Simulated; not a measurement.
# Ionisation energy and size from Rb³⁺ to Pd³⁺

How do ionisation energy and radius run along this set of elements? Each needs two runs, the species and its ion; the difference of their energies is the Δ-SCF value.

Program: a radial shooting solver on a logarithmic mesh, Libxc functionals. Level of theory: scalar-relativistic Kohn-Sham, LDA (Slater exchange, Perdew-Wang correlation), spin-polarised, spherical densities, finite nucleus; open shells are filled with parallel spins first. These are calculated values, not measurements, unless marked.

## Step 1: What is computed

- species: Rb³⁺, Sr³⁺, Zr³⁺, Nb³⁺, Mo³⁺, Tc³⁺, Ru³⁺, Rh³⁺, Pd³⁺
- runs: 18, each species and its next ion

## Step 2: Rb³⁺, [Ar] 3d10 4s2 4p4

The run's settings:

```text
Z 37
configuration [Ar] 3d10 4s2 4p4
relativity scalar-relativistic
functional lda,pw
spin polarised
nucleus finite rms 4.2036 fm
c 137.035999084
```

## Step 3: Rb⁴⁺, [Ar] 3d10 4s2 4p3

The run's settings:

```text
Z 37
configuration [Ar] 3d10 4s2 4p3
relativity scalar-relativistic
functional lda,pw
spin polarised
nucleus finite rms 4.2036 fm
c 137.035999084
```

## Step 4: Sr³⁺, [Ar] 3d10 4s2 4p5

The run's settings:

```text
Z 38
configuration [Ar] 3d10 4s2 4p5
relativity scalar-relativistic
functional lda,pw
spin polarised
nucleus finite rms 4.224 fm
c 137.035999084
```

## Step 5: Sr⁴⁺, [Ar] 3d10 4s2 4p4

The run's settings:

```text
Z 38
configuration [Ar] 3d10 4s2 4p4
relativity scalar-relativistic
functional lda,pw
spin polarised
nucleus finite rms 4.224 fm
c 137.035999084
```

## Step 6: Zr³⁺, [Kr] 4d1

The run's settings:

```text
Z 40
configuration [Kr] 4d1
relativity scalar-relativistic
functional lda,pw
spin polarised
nucleus finite rms 4.2694 fm
c 137.035999084
```

## Step 7: Zr⁴⁺, [Kr]

Input: that of step 6 with these lines changed.

```diff
@@ -1,3 +1,3 @@
 Z 40
-configuration [Kr] 4d1
+configuration [Kr]
 relativity scalar-relativistic
```

## Step 8: Nb³⁺, [Kr] 4d2

The run's settings:

```text
Z 41
configuration [Kr] 4d2
relativity scalar-relativistic
functional lda,pw
spin polarised
nucleus finite rms 4.324 fm
c 137.035999084
```

## Step 9: Nb⁴⁺, [Kr] 4d1

Input: that of step 8 with these lines changed.

```diff
@@ -1,3 +1,3 @@
 Z 41
-configuration [Kr] 4d2
+configuration [Kr] 4d1
 relativity scalar-relativistic
```

## Step 10: Mo³⁺, [Kr] 4d3

The run's settings:

```text
Z 42
configuration [Kr] 4d3
relativity scalar-relativistic
functional lda,pw
spin polarised
nucleus finite rms 4.4091 fm
c 137.035999084
```

## Step 11: Mo⁴⁺, [Kr] 4d2

Input: that of step 10 with these lines changed.

```diff
@@ -1,3 +1,3 @@
 Z 42
-configuration [Kr] 4d3
+configuration [Kr] 4d2
 relativity scalar-relativistic
```

## Step 12: Tc³⁺, [Kr] 4d4

The run's settings:

```text
Z 43
configuration [Kr] 4d4
relativity scalar-relativistic
functional lda,pw
spin polarised
nucleus finite rms 4.4112 fm
c 137.035999084
```

## Step 13: Tc⁴⁺, [Kr] 4d3

Input: that of step 12 with these lines changed.

```diff
@@ -1,3 +1,3 @@
 Z 43
-configuration [Kr] 4d4
+configuration [Kr] 4d3
 relativity scalar-relativistic
```

## Step 14: Ru³⁺, [Kr] 4d5

The run's settings:

```text
Z 44
configuration [Kr] 4d5
relativity scalar-relativistic
functional lda,pw
spin polarised
nucleus finite rms 4.4809 fm
c 137.035999084
```

## Step 15: Ru⁴⁺, [Kr] 4d4

Input: that of step 14 with these lines changed.

```diff
@@ -1,3 +1,3 @@
 Z 44
-configuration [Kr] 4d5
+configuration [Kr] 4d4
 relativity scalar-relativistic
```

## Step 16: Rh³⁺, [Kr] 4d6

The run's settings:

```text
Z 45
configuration [Kr] 4d6
relativity scalar-relativistic
functional lda,pw
spin polarised
nucleus finite rms 4.4945 fm
c 137.035999084
```

## Step 17: Rh⁴⁺, [Kr] 4d5

Input: that of step 16 with these lines changed.

```diff
@@ -1,3 +1,3 @@
 Z 45
-configuration [Kr] 4d6
+configuration [Kr] 4d5
 relativity scalar-relativistic
```

## Step 18: Pd³⁺, [Kr] 4d7

The run's settings:

```text
Z 46
configuration [Kr] 4d7
relativity scalar-relativistic
functional lda,pw
spin polarised
nucleus finite rms 4.5318 fm
c 137.035999084
```

## Step 19: Pd⁴⁺, [Kr] 4d6

Input: that of step 18 with these lines changed.

```diff
@@ -1,3 +1,3 @@
 Z 46
-configuration [Kr] 4d7
+configuration [Kr] 4d6
 relativity scalar-relativistic
```

What does the calculation give? Wanted: for each run, species; configuration; Δ-SCF; NIST; −ε(HOMO); its level; widest level; its <r>.

The runs gave:

```
species      configuration  Δ-SCF (eV)           NIST (eV)  −ε(HOMO) (eV)  its level  widest level  its <r> (bohr)
   Rb³⁺  [Ar] 3d10 4s2 4p4      52.247    52.2 (semi-emp.)         45.846         4p            4p            1.58
   Sr³⁺  [Ar] 3d10 4s2 4p5      56.682  56.280 (semi-emp.)         49.838         4p            4p            1.49
   Zr³⁺           [Kr] 4d1      34.573       34.418 (exp.)         28.735         4d            4d            1.83
   Nb³⁺           [Kr] 4d2      37.624        37.61 (exp.)         31.440         4d            4d            1.71
   Mo³⁺           [Kr] 4d3      40.528    40.3 (semi-emp.)         34.021         4d            4d            1.60
   Tc³⁺           [Kr] 4d4      43.335         41 (theory)         36.517         4d            4d            1.51
   Ru³⁺           [Kr] 4d5      46.070         45 (theory)         38.952         4d            4d            1.43
   Rh³⁺           [Kr] 4d6      45.062         42 (theory)         38.000         4d            4d            1.38
   Pd³⁺           [Kr] 4d7      48.026         46 (theory)         40.635         4d            4d            1.31
```

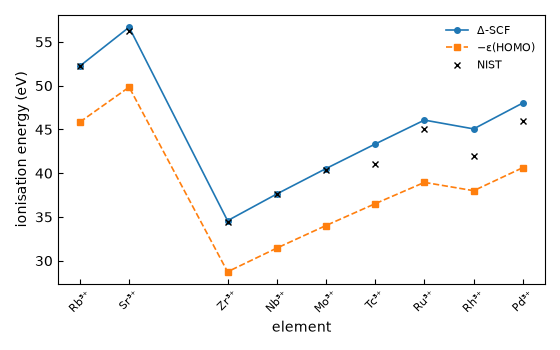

Computed and tabulated ionisation energies along the set.

Reference values: NIST Atomic Spectra Database (exp. measured, semi-emp. semi-empirical, theory a theoretical value adopted there). By these runs, which need not match the measured order, Sr³⁺ holds its electron most tightly (56.682 eV) and Zr³⁺ least (34.573 eV); the widest outer orbital is the 4d of Zr³⁺. Against the measured or semi-empirical entries the Δ-SCF values err by +0.4 % on average (signed), at worst +0.7 % (Sr³⁺). Elements between those listed are not part of this session, or gave no valid solution. Open shells are spherical and high-spin; term and fine-structure splittings are not resolved.

**Sources of the measured values.**

From NIST Atomic Spectra Database: ionisation energy of Zr³⁺ 34.4184 eV; ionisation energy of Nb³⁺ 37.611 ± 0.022 eV.

Timing: 18 timed runs behind this took 0.14 to 0.17 s of wall time each (median 0.16 s), on one thread (processor not recorded).
